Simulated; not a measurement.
**CH₅ (doublet): correlated methods under varied settings at distance H1–H2 along a hydrogen transfer = 0.944 Å**

Aim: run CH₅ (doublet) at one geometry under a spread of methods, basis sets, frozen cores, active spaces and options, and see what each costs and gives.

The runs use an electronic-structure code, Gaussian basis; the settings change from run to run.

**1. What is computed**

The geometry derives from fragments relaxed apart (PBE0/def2-TZVP) and kept rigid, so it is no stationary point. A hydrogen atom is moved between rigid fragments.

6 atoms, charge 0, spin multiplicity 2.

Atoms are counted from 1 here; the program's logs count them from 0.

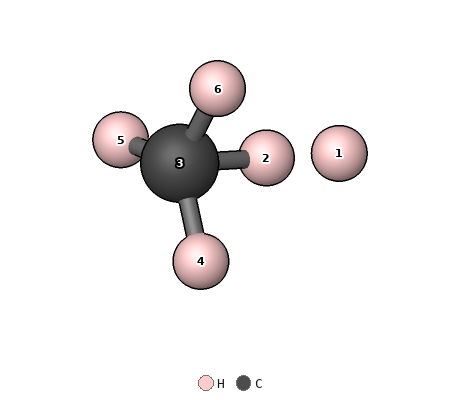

The geometry (hydrogen pink, carbon dark grey); atoms are numbered from 1 in the order of the file.

Geometry (Å):

```csv
atom,x (Å),y (Å),z (Å)
H1,-1.87842,0.00000,0.00000
H2,-0.93442,0.00000,0.00000
C3,0.18858,0.00000,0.00000
H4,0.18858,-1.08002,0.00000
H5,0.18858,0.54001,0.93533
H6,0.18858,0.54001,-0.93533
```

**2. HF/cc-pVDZ**

The input, in.yaml:

```yaml
crystal:
  periodic: [false, false, false]
  atoms:
    - {symbol: H, position_ang: [-1.878422, 0.000000, 0.000000]}
    - {symbol: H, position_ang: [-0.934422, 0.000000, 0.000000]}
    - {symbol: C, position_ang: [0.188578, 0.000000, 0.000000]}
    - {symbol: H, position_ang: [0.188578, -1.080023, 0.000000]}
    - {symbol: H, position_ang: [0.188578, 0.540011, 0.935327]}
    - {symbol: H, position_ang: [0.188578, 0.540012, -0.935327]}
basis:
  gaussian: {orbitals: cc-pVDZ}
magnetization: {spin_polarized: false, initial_magnetization: 1}
hamiltonian: {xc: hf}
accuracy: high
output: {orbitals: {seedname: orbitals}}
```

The run is started by

```sh
$ dft run in.yaml --threads 1 --pin off --events-out ev --progress --plain --max-ram 2393MiB
```

The log of the run:

```text
Functional definition: HF
  name "HF"
  cite "Fock, Z. Phys. 61, 126 (1930) doi:10.1007/BF01340294"
  parent pbe
  exchange = exact_x
  correlation = 0
878 factors; integrals over basis functions are off by at most 2.7e-9 eV
mean field evaluation 1: about -1104.3517 eV, gradient 1.7e1 eV
mean field evaluation 2: about -1104.3520 eV, gradient 1.7e1 eV
mean field evaluation 4: about -1105.2747 eV, gradient 2.3e0 eV
mean field evaluation 8: about -1105.3190 eV, gradient 5.2e-3 eV
mean field -1105.31899209 eV, -40.6197237472 hartree, gradient 3.0e-8 eV, S^2 0.750000; 0 other end points of the search recorded, 0 dependent functions left out
reference -1105.31899209 eV, -40.6197237472 hartree; 6, 5 occupied and 33, 34 virtual orbitals, 878 factors
Total energy: -1105.31899209 eV, -40.6197237472 hartree
```

Wall time 0.27 s (1 thread of Arm Neoverse V1, shared host).

**3. MP2 on ROHF/cc-pVDZ**

in.yaml, as its differences from that of step 2:

```diff
@@ -12,4 +12,3 @@
 magnetization: {spin_polarized: false, initial_magnetization: 1}
-hamiltonian: {xc: hf}
+correlation: {method: mp2, electrons: outside_noble_gas}
 accuracy: high
-output: {orbitals: {seedname: orbitals}}
```

Same command.

The log of the run:

```text
Functional definition: HF
  name "HF"
  cite "Fock, Z. Phys. 61, 126 (1930) doi:10.1007/BF01340294"
  parent pbe
  exchange = exact_x
  correlation = 0
878 factors; integrals over basis functions are off by at most 2.7e-9 eV
mean field evaluation 1: about -1104.3517 eV, gradient 1.7e1 eV
mean field evaluation 2: about -1104.3520 eV, gradient 1.7e1 eV
mean field evaluation 4: about -1105.2747 eV, gradient 2.3e0 eV
mean field evaluation 8: about -1105.3190 eV, gradient 5.2e-3 eV
mean field -1105.31899209 eV, -40.6197237472 hartree, gradient 3.0e-8 eV, S^2 0.750000; 0 other end points of the search recorded, 0 dependent functions left out
mean field evaluation 16: about -1104.3412 eV, gradient 1.3e1 eV
1 core orbitals not correlated: weight in the atoms' cores, before any rotation towards them, 1.000 or more for the frozen orbitals, at most 0.000 for the correlated occupied ones
reference -1105.31899209 eV, -40.6197237472 hartree; 5, 4 occupied and 33, 34 virtual orbitals, 878 factors
second order -4.85778217 eV of doubles, -0.10567000 eV of singles
Total energy: -1110.28244427 eV, -40.8021272503 hartree
```

Run time: 0.36 s. Hardware: 1 thread of Arm Neoverse V1, shared host.

**4. CASCI(3,2)/STO-3G**

in.yaml, as its differences from that of step 3:

```diff
@@ -10,5 +10,6 @@
 basis:
-  gaussian: {orbitals: cc-pVDZ}
+  gaussian: {orbitals: STO-3G}
 magnetization: {spin_polarized: false, initial_magnetization: 1}
-correlation: {method: mp2, electrons: outside_noble_gas}
-accuracy: high
+hamiltonian: {pseudopotentials: {relativity: none}}
+correlation: {active_space: {window: {electrons: 3, orbitals: 2}, fixed_orbitals: true}}
+output: {forces: true}
```

The command is unchanged.

The log of the run, shortened:

```text
Functional definition: HF
  name "HF"
  cite "Fock, Z. Phys. 61, 126 (1930) doi:10.1007/BF01340294"
  parent pbe
[...]
132 factors; integrals over basis functions are off by at most 8.3e-6 eV
[...]
mean field -1091.12590843 eV, -40.0981375430 hartree, gradient 5.2e-6 eV, S^2 0.750000; 0 other end points of the search recorded, 0 dependent functions left out
reference -1091.12590843 eV, -40.0981375430 hartree; 6, 5 occupied and 4, 5 virtual orbitals, 132 factors
state -1091.12590843 eV, -40.0981375430 hartree
[...]
Total energy: -1091.12590843 eV, -40.0981375430 hartree
Atom 0 at    -1.878422     0.000000     0.000000 Å, force    -2.119229     0.000000     0.000000 eV/Å
Atom 1 at    -0.934422     0.000000     0.000000 Å, force    -1.638272    -0.000000    -0.000000 eV/Å
Atom 2 at     0.188578     0.000000     0.000000 Å, force    -2.753287    -0.000012     0.000000 eV/Å
Atom 3 at     0.188578    -1.080023     0.000000 Å, force     2.170263     0.098610     0.000000 eV/Å
Atom 4 at     0.188578     0.540011     0.935327 Å, force     2.170263    -0.049299    -0.085385 eV/Å
Atom 5 at     0.188578     0.540012    -0.935327 Å, force     2.170263    -0.049299     0.085385 eV/Å
Dipole moment:    -0.039116    -0.000000     0.000000 e Å
```

It took 0.09 s on 1 thread of Arm Neoverse V1, shared host.

From the report: 2 determinants; active occupations 2.00, 1.00. With so small a space the active step adds no correlation: the energy is the mean field's.

**5. CCSD(T) on UHF/cc-pVDZ**

in.yaml, as its differences from that of step 4:

```diff
@@ -10,6 +10,5 @@
 basis:
-  gaussian: {orbitals: STO-3G}
-magnetization: {spin_polarized: false, initial_magnetization: 1}
-hamiltonian: {pseudopotentials: {relativity: none}}
-correlation: {active_space: {window: {electrons: 3, orbitals: 2}, fixed_orbitals: true}}
-output: {forces: true}
+  gaussian: {orbitals: cc-pVDZ}
+magnetization: {spin_polarized: true, initial_magnetization: 1}
+hamiltonian: {pseudopotentials: {relativity: scalar}}
+correlation: {method: ccsd_t, electrons: all, diis_vectors: 4}
```

The command is unchanged.

The log of the run, shortened:

```text
Functional definition: HF
  name "HF"
  cite "Fock, Z. Phys. 61, 126 (1930) doi:10.1007/BF01340294"
  parent pbe
[...]
345 factors; integrals over basis functions are off by at most 1.2e-3 eV
[...]
mean field -1105.91336501 eV, -40.6415665492 hartree, gradient 1.2e-6 eV, S^2 0.775509; 0 other end points of the search recorded, 0 dependent functions left out
reference -1105.91336501 eV, -40.6415665492 hartree; 6, 5 occupied and 33, 34 virtual orbitals, 345 factors
second order -4.78936660 eV of doubles, -0.00000000 eV of singles
cycle   1  -5.30410620 eV  change   -5.1e-1 eV  update   4.9e-2
[...]
cycle  10  -5.51515636 eV  change    5.6e-6 eV  update   3.9e-6
perturbative correction -0.12538436 eV, -0.0046077902 hartree
Total energy: -1111.55390573 eV, -40.8488525973 hartree
Relativity: scalar
```

Run time: 0.87 s. Hardware: 1 thread of Arm Neoverse V1, shared host.

From the report: ⟨S²⟩ of the determinant 0.776 (pure doublet: 0.75); correlation -5.6405 eV; T1 0.010; largest double amplitude 0.04.

**6. All runs side by side**

Where basis and cores are those of an earlier UCCSDT(Q)/cc-pVDZ run (-1111.1128 eV), and the state is the same kind, the miss against it is given.

```csv
level,correlated,functions,energy (eV),from UCCSDT(Q) (meV),time
HF/cc-pVDZ,,39,-1105.3190,5793.8,0.27 s
MP2 on ROHF/cc-pVDZ,outside noble gas,39,-1110.2824,830.4,0.36 s
"CASCI(3,2)/STO-3G (relativity set)",,10,-1091.1259,,0.09 s
CCSD(T) on UHF/cc-pVDZ (relativity set),all,39,-1111.5539,,0.87 s
```

**7. Results**

```
            quantity                                            value
                runs                                                4
            quickest       CASCI(3,2)/STO-3G (relativity set), 0.09 s
             slowest  CCSD(T) on UHF/cc-pVDZ (relativity set), 0.87 s
nearest to UCCSDT(Q)                 MP2 on ROHF/cc-pVDZ (+830.4 meV)
```

In words: Total energies in different bases or with other cores can't be set against each other. CCSD(T) on UHF/cc-pVDZ (relativity set) took 10 times as long as CASCI(3,2)/STO-3G (relativity set). Among the comparable runs the misses span +830 to +5794 meV.
